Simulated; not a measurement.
# LiF (Fm-3m): Ag_Li, q = +1, part 2 of 2

Aim: the structure, spin and electronic states of Ag_Li in LiF (Fm-3m) with charge +1. The model is a cell of 54 host atoms with 1 Li taken out and 1 Ag put in.

Plane-wave PAW DFT, PBEsol; relaxation and single points of a defect supercell at fixed charge in a uniform background.

So far: Starting point; Geometry, PBEsol.

**2. Geometry, PBEsol (continued)**

Level of this step: plane-wave PAW DFT, PBEsol; relaxation of all atoms of a defect supercell at fixed charge in a uniform background; PAW set soft_1.

Step by step:

| step | energy less that of the first step (eV) | largest force component (eV/Å) |
| --- | --- | --- |
| 1 | 0.0000 | 3.4644 |
| 2 | -1.5294 | 0.9009 |
| 3 | -1.7154 | 1.6371 |
| 4 | -1.9898 | 0.2378 |
| 5 | -2.0036 | 0.1566 |
| 6 | -2.0081 | 0.0818 |
| 7 | -2.0124 | 0.0288 |
| 8 | -2.0118 | 0.0484 |
| 9 | -2.0127 | 0.0093 |

Relaxation step 8 was tried and not accepted.

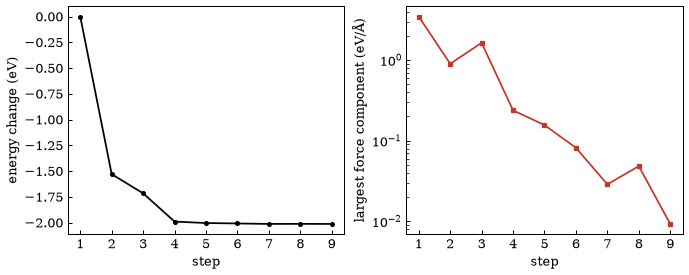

Energy and largest force along the relaxation.

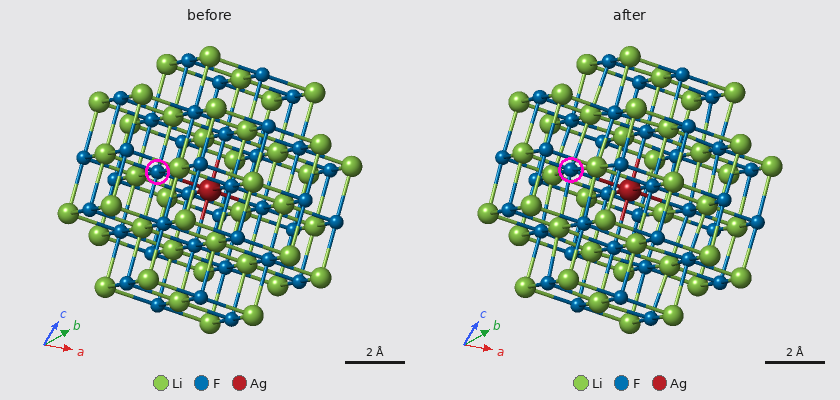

Before and after: the atoms that start within 5 Å of the centre. F28, which moves most, is ringed if it is among them.

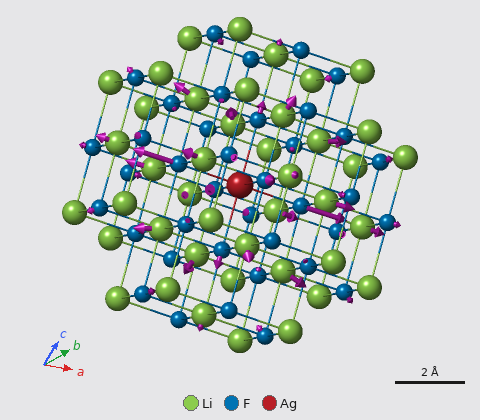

Displacements in the relaxation from the typed sites near the centre, exaggerated, the mean shift taken out; the longest in the cell stands for 0.26 Å.

The atoms that moved most (Å, from the sites as typed, ahead of the random displacement, the mean shift of all atoms taken out):

| atom | dx | dy | dz | length |
| --- | --- | --- | --- | --- |
| F28 | -0.004 | -0.003 | -0.256 | 0.256 |
| F50 | 0.004 | 0.004 | 0.256 | 0.256 |
| Li45 | -0.031 | 0.000 | -0.110 | 0.114 |
| Li15 | 0.000 | 0.032 | 0.109 | 0.114 |
| Li39 | 0.031 | 0.000 | 0.109 | 0.114 |
| Li33 | 0.000 | -0.032 | -0.109 | 0.113 |
| Li13 | -0.031 | 0.001 | 0.109 | 0.113 |
| Li35 | 0.031 | -0.001 | -0.109 | 0.113 |

The largest force component ends at 0.0093 eV/Å, within the tolerance of 0.02 eV/Å. The energy fell by 2.01 eV, counted from the randomly displaced start.

Neighbours of Ag51 at the end:

| atom | distance (Å) |
| --- | --- |
| F44 | 2.084 |
| F34 | 2.084 |
| F46 | 2.086 |
| F32 | 2.087 |
| F50 | 2.259 |
| F28 | 2.259 |
| Li13 | 2.932 |
| Li35 | 2.933 |
| Li47 | 2.933 |
| Li37 | 2.933 |
| Li39 | 2.933 |
| Li45 | 2.933 |
| Li33 | 2.933 |
| Li15 | 2.933 |
| Li9 | 2.936 |
| Li21 | 2.937 |

**3. Single point on the relaxed structure**

The relaxed structure is kept and the sampling changed to a 2×2×2 shifted mesh. This run also reports how far each state near the gap is spread, and the spin density at the nuclei.

The sampling is now a 2×2×2 shifted mesh.

File qp1_M1.point/input.yaml:

```yaml
crystal:
  checkpoint: "../qp1_M1.relax.run"
  host: checkpoint
total_charge: 1
basis:
  ecutwfc: 420
  xc_grid: 2
hamiltonian:
  xc: pbesol
  pseudopotentials: { kind: paw, paw: { folder: soft_1 }, xc_functional: pbe }
kpoints:
  mp_grid: { grid: [2, 2, 2], shift: [0.5, 0.5, 0.5] }
magnetization:
  spin_polarized: true
  initial_magnetization: 1
  spin_locking: { lock_magnetization: hard }
scf:
  occupations: { method: fermi_dirac, width: 0.01 }
  max_iter: 100
output:
  forces: true
  eigenvalues: true
  charged_corrections:
    epsilon: 2.09
    static_epsilon: 9.46
    defect_position: [0.666667, 0.666667, 0.333333]
  eigenstates: { localisation: true }
  populations: true
  efg: {}
checkpoint:
  read: "../qp1_M1.relax.run"
  write: "../qp1_M1.point.run"
  compress: false
  write_wavefunctions: false
  write_every: 100000
```

Started as:

```
> dft run input.yaml --threads 4 --pin off --max-ram 7536MiB --backend cpu --events-out ev --progress --plain --runs-dir out
```

Numbers of over 12 decimals in the logs are rounded to 6 here.

Output:

```text
[...]
crystal.checkpoint: the structure is that of <dir>, a `relax` run, at its step 9: its result, under pbesol at a charge of 1 e; 54 atoms read, 0 with a starting moment; crystal.structure_sha256 for this input is
Ag: output.efg is read without spin–orbit coupling, which moves field gradients at and beside such atoms by some per cent and up to a factor of two; PAW files take it under magnetization.noncollinear and magnetization.spin_orbit
[...]
Crystal: 54 atoms, lattice volume = 434.138 Å³
Basis set: ecut = 420 eV, 8441 PW (Γ), exchange–correlation on 120×120×120 points (8 copies of the dense FFT grid, shifted against one another)
Bands: 197, of which v1, the nominal top of the filled ones, is band 143 counted from 1 (142 counted from 0)
Symmetry: 1 space group operations
[...]
k-points: 4 of 8 (time reversal used)
[...]
Stability of the state it starts from, as read at its close in the collinear treatment: not read negative (Ritz values of 1 − χ₀K, real part plus size of imaginary part, from 1.1 to 1.5, by its mixing steps under no symmetry); [...]
Starting moments: Σ|m| = 1 μB on 54 of 54 sites; this step starts from the density that it was given
[...]
iter 1 solved again at ethr=7.17e-7 eV; its pass at ethr=3.10e-3 eV (dr2=2.04e-3 eV) is discarded
[...]
SCF iter   7: F=-34494.668309 eV  HF=-34494.668309 eV  |F-HF|=1.75e-9  |Δ(HF+E_count)|=   3.06e-9  Δρ=1.07e-6 (↑6.55e-7 ↓1.07e-6)  dr2=6.85e-9  dr2_m=7.21e-10  M=1.000 μB ∫|m|=1.093 μB  ethr=3.51e-11  ⟨swp⟩=3.0  Hψ=3708  notcnv=0
SCF 1 converged in 7 iterations: F = -34494.668309 eV  dr2 = 6.85e-9
[...]
SCF converged after 7 iterations
[...]
Magnetization: 1.0000 μB (143.0000 up, 142.0000 down)
Absolute magnetization: 1.0816 μB (∫|ρ↑−ρ↓|, with the PAW one-centre terms)
[...]
Per-site moments (μB) at R_I (Å): [(-3.9956550433793565e-5, 0.756106), (0.00214027, 0.796085), (-1.0390006054934048e-5, 0.824508), [... 51 left out ...]
Free energy (F): -34494.668309 eV
[...]
Internal energy: -34494.668309 eV  (E = F + TS)
E sigma→0 (E₀):  -34494.668309 eV
Entropy (-TS):   -0.000000 eV (-0.000 meV/atom)
Fermi energy:    3.559034 (↑ 6.217573, ↓ 3.559034) eV
[...]
--- Forces (eV/Å), atoms counted from 1 ---
  atom   1  Li     0.00107121     0.00185611     0.00527382
  atom   2  F     -0.00112459    -0.00083605     0.00002211
  [... 25 atoms left out ...]
  atom  28  F      0.01184504     0.01077398     0.00678847
  [... 3 atoms left out ...]
  atom  32  F     -0.01295468    -0.00540822     0.00734874
  [... 1 atom left out ...]
  atom  34  F      0.00829468     0.01246660    -0.00693926
  atom  35  Li    -0.00202021    -0.00023299     0.00242349
  [... 8 atoms left out ...]
  atom  44  F     -0.00807678    -0.01247529     0.00667453
  atom  45  Li     0.00030637     0.00115111     0.00303178
  atom  46  F      0.01304655     0.00581708    -0.00682443
  atom  47  Li    -0.00024272    -0.00259632     0.00294914
  [... 2 atoms left out ...]
  atom  50  F     -0.01161867    -0.01218603    -0.00625026
  atom  51  Ag     0.00026931    -0.00057803    -0.00062426
  [... 3 atoms left out ...]
  max |Σ_I F_I| component: 2.67e-7 eV/Å
--- PAW observables at the nuclei: V_zz in 10²¹ V/m², potentials from the cell's mean, atoms counted from 1 ---
  [... 54 lines on atoms farther from the defect left out ...]
  atom  28  F  V_zz =    +1.685682   η = 0.0066   by run symmetry: allowed
            electrostatic potential = -735.386333 V   contact ρ = 3115.537730 e/Å³   contact ρ_s (e/Å³): all electrons -0.030177, valence -0.034253
  [... 6 lines on atoms farther from the defect left out ...]
  atom  32  F  V_zz =    +9.129167   η = 0.0444   by run symmetry: allowed
[...]
atom  34  F  V_zz =    +9.230452   η = 0.0430   by run symmetry: allowed
[...]
atom  35  Li V_zz =    +0.083992   η = 0.1143   by run symmetry: allowed
[...]
atom  44  F  V_zz =    +9.232814   η = 0.0432   by run symmetry: allowed
[...]
atom  45  Li V_zz =    +0.083663   η = 0.1636   by run symmetry: allowed
[...]
atom  46  F  V_zz =    +9.129693   η = 0.0444   by run symmetry: allowed
[...]
atom  47  Li V_zz =    +0.084170   η = 0.1158   by run symmetry: allowed
[...]
atom  50  F  V_zz =    +1.686177   η = 0.0056   by run symmetry: allowed
[...]
atom  51  Ag V_zz =   -26.049381   η = 0.0249   by run symmetry: allowed
[...]
--- Charged-cell corrections in eV (Makov–Payne, q = +1.000 e, ε = 2.090 of the electrons, 9.460 with the ions) ---
[...]
E_corr1          = +1.314032  (monopole, q²α_M/2εL)
  F Makov-Payne    = n/a  (the rows are of the electrons' constant alone; dft place-levels tells what screens the charge)
[...]
--- Band table (eV; the first three rows and the last of 8) ---
[...]
[... further k-points left out ...]
--- Löwdin populations: 54 sites ---
  site symbol       q [e]    m [muB]
     0     Li      2.2175    -0.0001
     1      F      7.7178     0.0021
  [... 25 atoms left out ...]
    27      F      7.6988    -0.0010
  [... 3 atoms left out ...]
    31      F      7.6142     0.1065
  [... 1 atom left out ...]
    33      F      7.6130     0.1079
    34     Li      2.2230    -0.0003
  [... 8 atoms left out ...]
    43      F      7.6129     0.1080
    44     Li      2.2231    -0.0003
    45      F      7.6142     0.1065
    46     Li      2.2231    -0.0003
  [... 2 atoms left out ...]
    49      F      7.6988    -0.0010
    50     Ag     17.7904     0.5561
  [... 3 atoms left out ...]
  spilling = 0.005582 (of n_electrons = 285.000000)
```

The job ended after 64 s (4 threads of Arm Neoverse V1, shared host; peak memory 2 GiB; 3.9 min of CPU time).

The column dr2 measures how far the density is from self-consistency, as an energy; F and HF (Harris–Foulkes) agree once it is small.

Under PBEsol at a 2×2×2 shifted mesh the largest force component on this structure is 0.01 eV/Å.

From eigenstates.tsv, first k-point; energies on the run's zero. The participation number counts the atoms that a state is spread over, of 54; bands count from 0.

| spin | band | energy (eV) | occupation | participation | largest share on | share |
| --- | --- | --- | --- | --- | --- | --- |
| down | 136 | 1.643 | 1.00 | 25.4 | F2 | 0.06 |
| down | 137 | 1.665 | 1.00 | 24.4 | F26 | 0.06 |
| down | 138 | 1.719 | 1.00 | 6.4 | Ag51 | 0.35 |
| down | 139 | 1.835 | 1.00 | 4.8 | Ag51 | 0.43 |
| down | 140 | 1.866 | 1.00 | 5.6 | Ag51 | 0.39 |
| down | 141 | 3.404 | 1.00 | 2.9 | Ag51 | 0.55 |
| down | 142 | 3.751 | 0.00 | 2.9 | Ag51 | 0.56 |
| down | 143 | 9.355 | 0.00 | 11.0 | Ag51 | 0.24 |
| down | 144 | 11.547 | 0.00 | 49.4 | Ag51 | 0.05 |
| down | 145 | 11.993 | 0.00 | 45.1 | Ag51 | 0.06 |
| down | 146 | 12.075 | 0.00 | 25.1 | Ag51 | 0.11 |
| up | 137 | 1.643 | 1.00 | 27.0 | F2 | 0.05 |
| up | 138 | 1.653 | 1.00 | 26.0 | F26 | 0.05 |
| up | 139 | 1.709 | 1.00 | 10.3 | Ag51 | 0.26 |
| up | 140 | 1.757 | 1.00 | 12.3 | Ag51 | 0.21 |
| up | 141 | 2.942 | 1.00 | 3.4 | Ag51 | 0.49 |
| up | 142 | 3.176 | 1.00 | 3.1 | Ag51 | 0.52 |
| up | 143 | 9.255 | 0.00 | 10.5 | Ag51 | 0.25 |
| up | 144 | 11.531 | 0.00 | 49.5 | Ag51 | 0.05 |
| up | 145 | 11.981 | 0.00 | 45.8 | Ag51 | 0.06 |
| up | 146 | 12.065 | 0.00 | 24.1 | Ag51 | 0.11 |
| up | 147 | 12.092 | 0.00 | 28.2 | Ag51 | 0.09 |

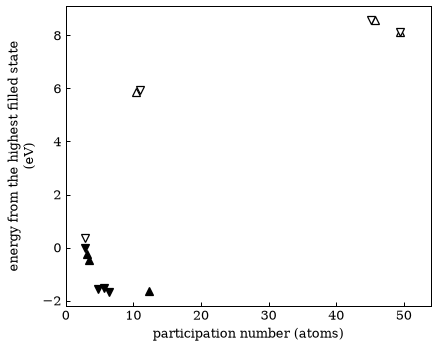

States next to the filling edge at the first k-point: energy against spread. Filled marks are occupied, open marks empty; triangles up and down are the spins.

Under PBEsol at the first k-point of a 2×2×2 shifted mesh, the highest filled state is spin down, spread over 3 of 54 atoms, and the lowest empty one, 0.35 eV above it, is spin down, spread over 3 of 54 atoms.

Löwdin populations of the atoms near the centre, and their excess over far atoms of the same element, which can also hold differences between inequivalent host sites (the log counts sites from 0):

| atom | distance from the centre (Å) | electrons | excess |
| --- | --- | --- | --- |
| Ag51 | 0.00 | 17.790 | - |
| F34 | 2.08 | 7.613 | -0.105 |
| F44 | 2.08 | 7.613 | -0.105 |
| F46 | 2.09 | 7.614 | -0.104 |
| F32 | 2.09 | 7.614 | -0.104 |
| F28 | 2.26 | 7.699 | -0.019 |
| F50 | 2.26 | 7.699 | -0.019 |
| Li47 | 2.93 | 2.223 | 0.006 |

The largest moments in the atoms' spheres: Ag51 0.54, F44 0.10, F34 0.10, F46 0.10, F32 0.10, F2 0.00 μB.

Isotropic hyperfine couplings from the contact spin densities (Fermi contact term with core polarisation, no dipolar part), the largest:

| atom | isotope | distance from the centre (Å) | contact spin density (e/Å³) | A (MHz) |
| --- | --- | --- | --- | --- |
| F34 | 19F | 2.08 | 0.354 | 220.9 |
| F44 | 19F | 2.08 | 0.354 | 220.9 |
| F46 | 19F | 2.09 | 0.349 | 217.7 |
| F32 | 19F | 2.09 | 0.349 | 217.7 |
| Ag51 | 107Ag | 0.00 | -2.51 | 67.7 |
| F50 | 19F | 2.26 | -0.0302 | -18.8 |
| F28 | 19F | 2.26 | -0.0302 | -18.8 |
| F4 | 19F | 4.48 | 0.00461 | 2.9 |
| F2 | 19F | 4.48 | 0.00461 | 2.9 |
| F48 | 19F | 4.48 | 0.00441 | 2.8 |

From the caveats of place-levels on the PBEsol run of this state at a 2×2×2 shifted mesh, each cut to its opening words:

- charge +1 (1 μB): its alignment with the host at atomic sites is doubtful: the cell is too small to show whether the defect's potential has decayed: take a larger one

**4. What came out**

```
charge                                                                 : +1
total moment                                                           : 1.00 μB, locked in the input
energy gained in the first finished relaxation of this state as set up : 2.01 eV, from the randomly displaced start
largest displacement from the ideal sites                              : 0.26 Å
neighbours of Ag51                                                     : F 2.08, F 2.08, F 2.09, F 2.09, F 2.26, F 2.26 Å
correction by place-levels, image charge and alignment (PBEsol)        : 0.97 eV
move of Ag51 off its site                                              : 0.00 Å
highest filled state at the first k-point                              : spin down, spread over 3 of 54 atoms
lowest empty state at the first k-point                                : 0.35 eV above it, spin down, spread over 3 of 54 atoms
largest moment in an atom's sphere                                     : 0.54 μB on Ag51
largest contact hyperfine coupling                                     : 221 MHz (19F, F34)
```

What this shows: At charge +1 the cell relaxes by 2.01 eV from its start (a figure that depends in part on that start) in its first finished relaxation; after the last one (PBEsol) atoms stand up to 0.26 Å from the ideal sites; at the first k-point the highest filled state is spread over 3 of 54 atoms and the lowest empty one lies 0.35 eV above it. place-levels (PBEsol) holds charge +1 at 1 μB, and puts (+1/0) at 2.13 eV above the valence top, with a gap of 9.06 eV. The energy fell by 2.013 eV from the randomly displaced start; against the sites as typed, F28 ends farthest off, by 0.26 Å, once the mean shift is taken out. Against a neutral run at the same places, place-levels reads the difference in charge as narrow (0.96 Å where it is widest against the cell, wide from 1.20 Å); the carrier so read can be that of either run. Limits: the images are only 8.5 Å apart; PBEsol makes the gap too small and tends to spread out bound carriers; spin–orbit coupling, which can matter with heavy atoms, is left out.

[Logs are printed without paths, hosts, clocks, repeated set-up lines and the standing remarks that a program may print on its own settings, such as how far it seeks lower states.]

[Hosts, paths, dates, database ids (printed as entryN), source tags and the programs' standing remarks are cut or masked in the printed files.]

[A defect's name tells the site on which it was built; relaxed atoms can leave that site.]

[For some hosts the program warned that the k-mesh of the response run may be too coarse for force constants and the static dielectric constant; such warnings are not shown here.]
